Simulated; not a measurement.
Run report: PtW12, geometry relaxation (part 1 of 2)

System: PtW12 (slab, 13 atoms in the cell).
Method: DFT LDA, scalar-relativistic, plane waves, PAW, PAW set soft_1, no spin polarisation.

The structure derives from an entry of the Crystallography Open Database. The input holds or restrains some coordinates. Forces given for the steps count only the free coordinates. Figures and captions count atoms from 1; the log counts them from 0 in places.

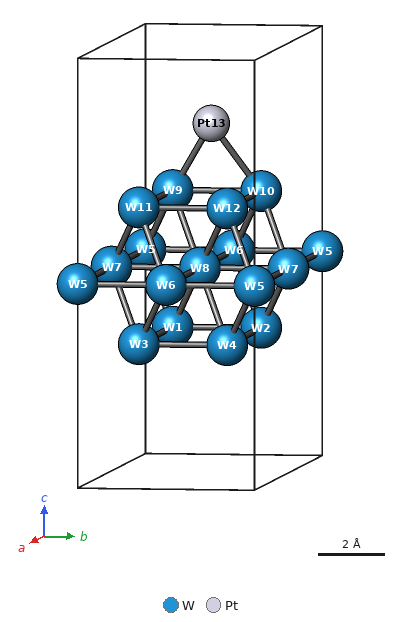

Figure 1. The input geometry (ball-and-stick view of the cell of the calculation, with the vacuum cut short, seen slightly off an axis; atoms are numbered from 1 in the order of the input). An atom can appear more than once, as a periodic image. Near neighbours in the periodic cell (some may lie outside the picture): W has 6 W at 2.66 to 2.72 Å; W has 8 W at 2.66 to 2.72 Å; W has 1 Pt at 2.55 to 2.70 Å and 6 W at 2.66 to 2.72 Å; Pt has 2 W at 2.55 to 2.70 Å.

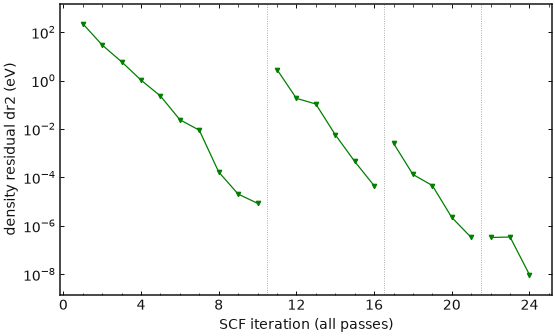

Figure 2. Convergence of the self-consistent field: density residual dr2 against the SCF iteration. The dotted lines part the SCF passes of the relaxation: geometry steps, rejected trials and re-solves on a re-selected basis. The passes take 10, 6, 5 and 3 iterations.

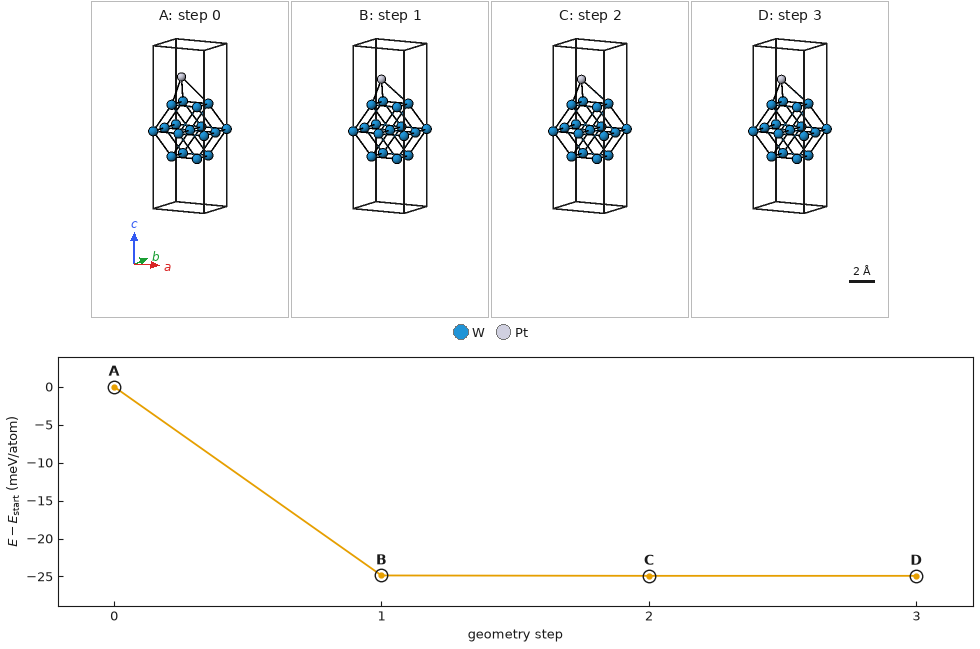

Figure 3. Frames of the restrained relaxation (ball-and-stick view of the cell of the calculation, with the vacuum cut short, seen slightly off an axis) above the curves, on which the letters mark them (the first geometry is step 0 here and step 1 in the log).

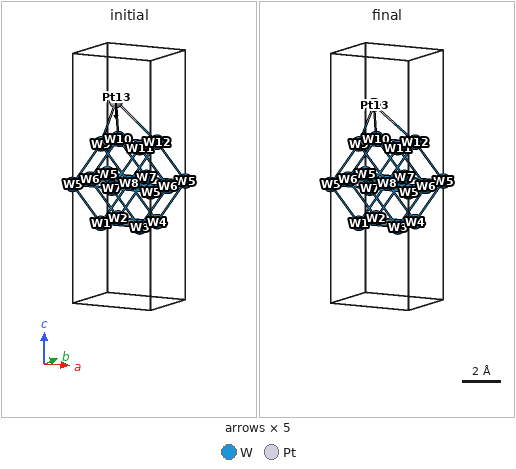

Figure 4. Before (left) and after (right) the restrained relaxation, at one scale (ball-and-stick view of the cell of the calculation, with the vacuum cut short, seen slightly off an axis). The black arrows give the displacements, magnified 5 times. Pt13 moves most: 0.20 Å. W stays in place. The cell doesn't change. Distances before and after: W9–Pt13 2.545 → 2.373 Å, W10–Pt13 2.702 → 2.540 Å, W12–Pt13 3.124 → 2.985 Å. Among the angles that change: W9–Pt13–W10 62.3° → 67.0°, W9–Pt13–W12 66.3° → 70.6°, W10–Pt13–W12 55.0° → 58.2°. The energy falls by 24.9 meV per atom in 3 geometry steps. Largest force component: 2.9 eV/Å at the start, 0.016 eV/Å at the end. (Atoms are counted from 1 in the order of the input.)

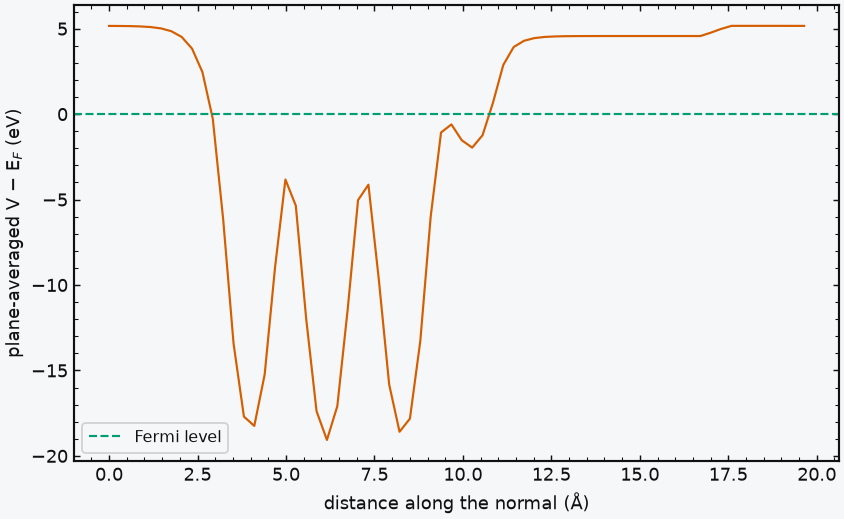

Figure 5. Plane average of the electrostatic potential energy of an electron across the cell, from the Fermi level. The vacuum level lies 4.57 eV above the Fermi level on the upper side and 5.16 eV on the lower.

These pictures come from the run below.

### Input file
```yaml
crystal:
  lattice:
    - [5.4319816376, 0.0, 0.0]
    - [-1.8106605459, 5.1213214017, 0.0]
    - [0.0, 0.0, 19.7903917603]
  atoms:
    - { symbol: W, position: [0.25, 0.25, 0.2021182829] }
    - { symbol: W, position: [0.25, 0.75, 0.2021182829] }
    - { symbol: W, position: [0.75, 0.25, 0.2021182829] }
    - { symbol: W, position: [0.75, 0.75, 0.2021182829] }
    - { symbol: W, position: [0.0, 0.0, 0.3105119034] }
    - { symbol: W, position: [0.0, 0.5, 0.3105119034] }
    - { symbol: W, position: [0.5, 0.0, 0.3105119034] }
    - { symbol: W, position: [0.5, 0.5, 0.3105119034] }
    - { symbol: W, position: [0.25, 0.25, 0.4189099367] }
    - { symbol: W, position: [0.25, 0.75, 0.4189099367] }
    - { symbol: W, position: [0.75, 0.25, 0.4189099367] }
    - { symbol: W, position: [0.75, 0.75, 0.4189099367] }
    - { symbol: Pt, position: [0.3333333333, 0.5, 0.5300749923] }
basis:
  ecutwfc: 420
kpoints:
  mp_grid: { grid: [5, 5, 1] }
hamiltonian:
  xc: lda
  pseudopotentials: { kind: paw, paw: { folder: soft_1 } }
scf:
  occupations: { method: gaussian, width: 0.1 }
output:
  forces: true
  eigenvalues: true
relax:
  adjacent_minimum: "off"
  f_tol: 0.025
  max_steps: 16
  constraints:
    - { sites: [0, 1, 2, 3, 4, 5, 6, 7, 8, 9, 10, 11] }
    - { sites: [12], fix: xy }
efield:
  axis: 3
  dipole_correction: true
  ramp_width: 0.04
```

Command:
```bash
dft run input.yaml --threads 4 --pin off --max-ram 12288MiB --backend cpu --events-out ev --progress --plain --runs-dir out
```

### Log
```
Warning: [file] the record states the generating functional pbe (its physics header spells it `PBE`), which answers neither for hamiltonian.xc's functional nor for the lda family's — results may be inconsistent (PPs are generated against a specific XC)
Warning: [file] the record states the generating functional pbe (its physics header spells it `PBE`), which answers neither for hamiltonian.xc's functional nor for the lda family's — results may be inconsistent (PPs are generated against a specific XC)
Engine: dft, aarch64-unknown-linux-gnu
Pseudopotentials: kind: paw
Pseudopotential: W, paw, valence charge 14, recommended cutoff 420 eV (normal), [file]
Pseudopotential: Pt, paw, valence charge 18, recommended cutoff 420 eV (normal), [file]
Functional definition: SPW92
  exchange = slater_x
  correlation = pw_c
Crystal: 13 atoms, lattice volume = 550.547 Å³
Basis set: ecut = 420 eV, 10715 PW (Γ)
Bands: 112, of which v1, the nominal top of the filled ones, is band 93 counted from 1 (92 counted from 0)
Symmetry: 1 space group operations
Space group: P1 (ITA 1), of the structure as read, at distance tolerance 8.2e-5 Å
k-points: 13 of 25 (time reversal used)
Non-local potential: W, projectors of the file, l = 0: 3, l = 1: 2, l = 2: 2, l = 3: 1
Non-local potential: Pt, projectors of the file, l = 0: 3, l = 1: 2, l = 2: 2, l = 3: 1
PAW form: soft (Blöchl's): semilocal exchange-correlation on the pseudo side does not see the compensation charge
PAW frozen core: W, regenerated for the run's functional, and the local potential with it (the file was generated under x = pbe(κ = 0.804, μ = 0.2195149727645171), c = pbe(β = 0.06672455060314922))
PAW frozen core: Pt, regenerated for the run's functional, and the local potential with it (the file was generated under x = pbe(κ = 0.804, μ = 0.2195149727645171), c = pbe(β = 0.06672455060314922))
PAW one-centre angular grid: W, 590 points (default); XC on 64 Gauss nodes
PAW one-centre angular grid: Pt, 590 points (default); XC on 64 Gauss nodes
Initial density: superposition of atomic densities (neutral atoms: chi_scale 0, normalization atom)
Initial wavefunctions: pseudopotential atomic-orbital guess
Functional: x = slater, c = lda
SCF iter   1: F=—  HF=-133811.243880 eV  |F-HF|=—  |Δ(HF+E_count)|=         —  Δρ=8.13e-2  dr2=2.25e2  ethr=3.10e-3  p=0.000 e·Å  D=4.98e-7 V/Å  ΔV_dip=-0.00 eV  dr2_dipole=4.42e1  V_vac-E_F(+/−)=7.16/7.16 eV  ⟨swp⟩=9.7  Hψ=7417  notcnv=0
efield: sawtooth ramp at fractional position 0.8461 (placed from the atoms, in the widest stretch of the axis that holds none; the zero of the levels goes with the place), width 0.0400; the density the first Hamiltonian is built on has a dipole p = 0.000 e·Å; the dipole correction subtracts the counter field D = 4.98e-7 V/Å, which shifts the + side's vacuum level by -0.00 eV against the − side's; the planar-averaged density in the ramp window peaks in size at 2.1e-6 e/Å³
preconditioner: auto → LDOS  [metal: Δε(μ)=0.040 eV  Ē_g=4.896 eV  σ=0.100 eV  W_gap=0.22  n_scr=102 (ndim 8)  ℏωp=14.3 eV  f_vac=0.530  D(μ)=11.46/eV (n_scr^D=66)  β→1.0]
SCF iter   2: F=—  HF=-133806.468139 eV  |F-HF|=—  |Δ(HF+E_count)|=    4.78e0  Δρ=4.69e-2  dr2=2.95e1  ethr=3.10e-3  p=0.275 e·Å  D=9.02e-2 V/Å  ΔV_dip=-1.79 eV  dr2_dipole=2.49e0  V_vac-E_F(+/−)=3.04/4.83 eV  ⟨swp⟩=4.1  Hψ=3686  notcnv=0  defer=126
SCF iter   3: F=—  HF=-133801.832146 eV  |F-HF|=—  |Δ(HF+E_count)|=    4.64e0  Δρ=2.05e-2  dr2=5.98e0  ethr=3.10e-3  p=0.113 e·Å  D=3.70e-2 V/Å  ΔV_dip=-0.73 eV  dr2_dipole=1.25e0  V_vac-E_F(+/−)=4.78/5.51 eV  ⟨swp⟩=4.0  Hψ=3869  notcnv=0  defer=124
SCF iter   4: F=—  HF=-133801.122147 eV  |F-HF|=—  |Δ(HF+E_count)|=   7.10e-1  Δρ=7.48e-3  dr2=1.05e0  ethr=3.10e-3  p=0.132 e·Å  D=4.33e-2 V/Å  ΔV_dip=-0.86 eV  dr2_dipole=3.79e-1  V_vac-E_F(+/−)=4.63/5.48 eV  ⟨swp⟩=2.1  Hψ=2496  notcnv=0  defer=124
SCF iter   5: F=—  HF=-133801.039634 eV  |F-HF|=—  |Δ(HF+E_count)|=   8.25e-2  Δρ=3.70e-3  dr2=2.31e-1  ethr=5.66e-4  p=0.094 e·Å  D=3.09e-2 V/Å  ΔV_dip=-0.61 eV  dr2_dipole=5.39e-2  V_vac-E_F(+/−)=4.77/5.38 eV  ⟨swp⟩=2.4  Hψ=2257  notcnv=0  defer=119
SCF iter   6: F=—  HF=-133801.014930 eV  |F-HF|=—  |Δ(HF+E_count)|=   2.47e-2  Δρ=9.45e-4  dr2=2.43e-2  ethr=1.24e-4  p=0.079 e·Å  D=2.58e-2 V/Å  ΔV_dip=-0.51 eV  dr2_dipole=2.88e-3  V_vac-E_F(+/−)=4.75/5.26 eV  ⟨swp⟩=2.2  Hψ=1864  notcnv=0  defer=119
SCF iter   7: F=—  HF=-133801.012595 eV  |F-HF|=—  |Δ(HF+E_count)|=   2.33e-3  Δρ=6.10e-4  dr2=8.94e-3  ethr=1.31e-5  p=0.076 e·Å  D=2.50e-2 V/Å  ΔV_dip=-0.49 eV  dr2_dipole=2.43e-3  V_vac-E_F(+/−)=4.71/5.21 eV  ⟨swp⟩=2.9  Hψ=2255  notcnv=0  defer=119
SCF iter   8: F=—  HF=-133801.012449 eV  |F-HF|=—  |Δ(HF+E_count)|=   1.46e-4  Δρ=1.18e-4  dr2=1.68e-4  ethr=4.81e-6  p=0.075 e·Å  D=2.47e-2 V/Å  ΔV_dip=-0.49 eV  dr2_dipole=1.05e-5  V_vac-E_F(+/−)=4.69/5.18 eV  ⟨swp⟩=2.0  Hψ=1720  notcnv=0  defer=119
SCF iter   9: F=—  HF=-133801.012437 eV  |F-HF|=—  |Δ(HF+E_count)|=   1.24e-5  Δρ=4.39e-5  dr2=2.06e-5  ethr=9.01e-8  p=0.074 e·Å  D=2.44e-2 V/Å  ΔV_dip=-0.48 eV  dr2_dipole=5.94e-6  V_vac-E_F(+/−)=4.69/5.17 eV  ⟨swp⟩=3.0  Hψ=2307  notcnv=0  defer=119
SCF iter  10: F=-133801.012434 eV  HF=-133801.012440 eV  |F-HF|=6.34e-6  |Δ(HF+E_count)|=   3.21e-6  Δρ=2.46e-5  dr2=8.56e-6  ethr=8.40e-9  p=0.073 e·Å  D=2.41e-2 V/Å  ΔV_dip=-0.48 eV  dr2_dipole=7.85e-7  V_vac-E_F(+/−)=4.69/5.17 eV  ⟨swp⟩=16.5  Hψ=7700  notcnv=0
SCF 1 converged in 10 iterations: F = -133801.012434 eV  dr2 = 8.56e-6
  greatest PAW one-centre occupation: 1.000 electrons in one spin orbital (limit 2), on the Pt atom at site 12 (counted from 0), in its partial waves of l = 0
relax step   1: F+E_penalty+E_count = -133801.01243374 eV  Δ(F+E_penalty+E_count) = +0.000e0 eV  max|allowed force component| = 2.865e0 eV/Å  Δτ_max = 0.0000 Å  (10 SCF iters, dr2 threshold 1.56e-5 eV, accepted)
Initial density: handed on by an earlier stage of this run
Initial wavefunctions: those handed on with the density
iter 1 solved again at ethr=1.63e-3 eV; its pass at ethr=3.10e-3 eV (dr2=3.03e0 eV) is discarded
SCF iter   1: F=—  HF=-133801.513665 eV  |F-HF|=—  |Δ(HF+E_count)|=         —  Δρ=1.14e-2  dr2=2.86e0  ethr=1.63e-3  p=0.073 e·Å  D=2.41e-2 V/Å  ΔV_dip=-0.48 eV  dr2_dipole=9.45e-1  V_vac-E_F(+/−)=4.65/5.13 eV  ⟨swp⟩=1.1  Hψ=4406  notcnv=0  defer=114
efield: sawtooth ramp at fractional position 0.8461 (handed on by an earlier solve), width 0.0400; the density the first Hamiltonian is built on has a dipole p = 0.073 e·Å; the dipole correction subtracts the counter field D = 2.41e-2 V/Å, which shifts the + side's vacuum level by -0.48 eV against the − side's; the planar-averaged density in the ramp window peaks in size at 4.1e-6 e/Å³
preconditioner: auto → LDOS  [metal: Δε(μ)=0.014 eV  Ē_g=4.630 eV  σ=0.100 eV  W_gap=0.08  n_scr=102 (ndim 8)  ℏωp=14.3 eV  f_vac=0.542  D(μ)=12.77/eV (n_scr^D=80)  β→1.0]
SCF iter   2: F=—  HF=-133801.382404 eV  |F-HF|=—  |Δ(HF+E_count)|=   1.31e-1  Δρ=4.68e-3  dr2=1.85e-1  ethr=1.54e-3  p=0.100 e·Å  D=3.29e-2 V/Å  ΔV_dip=-0.65 eV  dr2_dipole=2.14e-3  V_vac-E_F(+/−)=4.51/5.16 eV  ⟨swp⟩=2.2  Hψ=1914  notcnv=0  defer=114
SCF iter   3: F=—  HF=-133801.357190 eV  |F-HF|=—  |Δ(HF+E_count)|=   2.52e-2  Δρ=2.82e-3  dr2=1.08e-1  ethr=9.95e-5  p=0.086 e·Å  D=2.83e-2 V/Å  ΔV_dip=-0.56 eV  dr2_dipole=3.33e-3  V_vac-E_F(+/−)=4.61/5.17 eV  ⟨swp⟩=3.0  Hψ=3262  notcnv=0  defer=115
SCF iter   4: F=—  HF=-133801.335789 eV  |F-HF|=—  |Δ(HF+E_count)|=   2.14e-2  Δρ=6.48e-4  dr2=5.84e-3  ethr=5.83e-5  p=0.093 e·Å  D=3.07e-2 V/Å  ΔV_dip=-0.61 eV  dr2_dipole=3.77e-4  V_vac-E_F(+/−)=4.56/5.17 eV  ⟨swp⟩=2.0  Hψ=2534  notcnv=0  defer=117
SCF iter   5: F=—  HF=-133801.335690 eV  |F-HF|=—  |Δ(HF+E_count)|=   9.87e-5  Δρ=2.10e-4  dr2=4.60e-4  ethr=3.14e-6  p=0.092 e·Å  D=3.03e-2 V/Å  ΔV_dip=-0.60 eV  dr2_dipole=1.30e-5  V_vac-E_F(+/−)=4.57/5.17 eV  ⟨swp⟩=2.8  Hψ=2094  notcnv=0  defer=117
SCF iter   6: F=-133801.335690 eV  HF=-133801.335737 eV  |F-HF|=4.72e-5  |Δ(HF+E_count)|=   4.68e-5  Δρ=4.83e-5  dr2=4.58e-5  ethr=5.38e-8  p=0.092 e·Å  D=3.01e-2 V/Å  ΔV_dip=-0.60 eV  dr2_dipole=1.36e-5  V_vac-E_F(+/−)=4.57/5.16 eV  ⟨swp⟩=13.2  Hψ=8310  notcnv=0
SCF 2 converged in 6 iterations: F = -133801.335690 eV  dr2 = 4.58e-5
relax step   2: F+E_penalty+E_count = -133801.33568971 eV  Δ(F+E_penalty+E_count) = -3.233e-1 eV  max|allowed force component| = 1.502e-1 eV/Å  Δτ_max = 0.1950 Å  (6 SCF iters, dr2 threshold 1.00e-4 eV, accepted)
SCF iter   1: F=—  HF=-133801.336273 eV  |F-HF|=—  |Δ(HF+E_count)|=         —  Δρ=3.75e-4  dr2=2.58e-3  ethr=2.02e-5  p=0.092 e·Å  D=3.01e-2 V/Å  ΔV_dip=-0.60 eV  dr2_dipole=6.66e-4  V_vac-E_F(+/−)=4.57/5.16 eV  ⟨swp⟩=1.0  Hψ=1781  notcnv=0  defer=4
efield: sawtooth ramp at fractional position 0.8461 (handed on by an earlier solve), width 0.0400; the density the first Hamiltonian is built on has a dipole p = 0.092 e·Å; the dipole correction subtracts the counter field D = 3.01e-2 V/Å, which shifts the + side's vacuum level by -0.60 eV against the − side's; the planar-averaged density in the ramp window peaks in size at 3.6e-6 e/Å³
preconditioner: auto → LDOS  [metal: Δε(μ)=0.012 eV  Ē_g=4.661 eV  σ=0.100 eV  W_gap=0.07  n_scr=102 (ndim 8)  ℏωp=14.3 eV  f_vac=0.542  D(μ)=13.14/eV (n_scr^D=80)  β→1.0]
SCF iter   2: F=—  HF=-133801.336074 eV  |F-HF|=—  |Δ(HF+E_count)|=   1.99e-4  Δρ=1.44e-4  dr2=1.33e-4  ethr=1.38e-6  p=0.092 e·Å  D=3.01e-2 V/Å  ΔV_dip=-0.60 eV  dr2_dipole=7.71e-6  V_vac-E_F(+/−)=4.57/5.17 eV  ⟨swp⟩=2.0  Hψ=2169  notcnv=0  defer=4
SCF iter   3: F=—  HF=-133801.336339 eV  |F-HF|=—  |Δ(HF+E_count)|=   2.65e-4  Δρ=6.79e-5  dr2=4.63e-5  ethr=7.13e-8  p=0.092 e·Å  D=3.01e-2 V/Å  ΔV_dip=-0.60 eV  dr2_dipole=1.46e-7  V_vac-E_F(+/−)=4.57/5.16 eV  ⟨swp⟩=3.0  Hψ=2990  notcnv=0  defer=4
SCF iter   4: F=—  HF=-133801.336331 eV  |F-HF|=—  |Δ(HF+E_count)|=   7.77e-6  Δρ=1.48e-5  dr2=2.23e-6  ethr=2.49e-8  p=0.092 e·Å  D=3.01e-2 V/Å  ΔV_dip=-0.60 eV  dr2_dipole=5.38e-10  V_vac-E_F(+/−)=4.57/5.16 eV  ⟨swp⟩=2.0  Hψ=2377  notcnv=0  defer=4
SCF iter   5: F=-133801.336332 eV  HF=-133801.336332 eV  |F-HF|=1.17e-7  |Δ(HF+E_count)|=   2.21e-7  Δρ=4.80e-6  dr2=3.32e-7  ethr=7.58e-10  p=0.092 e·Å  D=3.01e-2 V/Å  ΔV_dip=-0.60 eV  dr2_dipole=8.64e-9  V_vac-E_F(+/−)=4.57/5.16 eV  ⟨swp⟩=11.3  Hψ=6892  notcnv=0
SCF 3 converged in 5 iterations: F = -133801.336332 eV  dr2 = 3.32e-7
relax step   3: F+E_penalty+E_count = -133801.33633151 eV  Δ(F+E_penalty+E_count) = -6.418e-4 eV  max|allowed force component| = 1.665e-2 eV/Å  Δτ_max = 0.0071 Å  (5 SCF iters, dr2 threshold 1.41e-6 eV, accepted)
iter 1 solved again at ethr=1.78e-10 eV; its pass at ethr=3.10e-3 eV (dr2=3.32e-7 eV) is discarded
```

The LDA relaxation behind this (13 atoms in its input) took 2.7 min of wall time on 4 threads of Arm Neoverse N1, with a peak memory of 1.7 GiB. The host was shared, so the time is rough. The program was a development build.
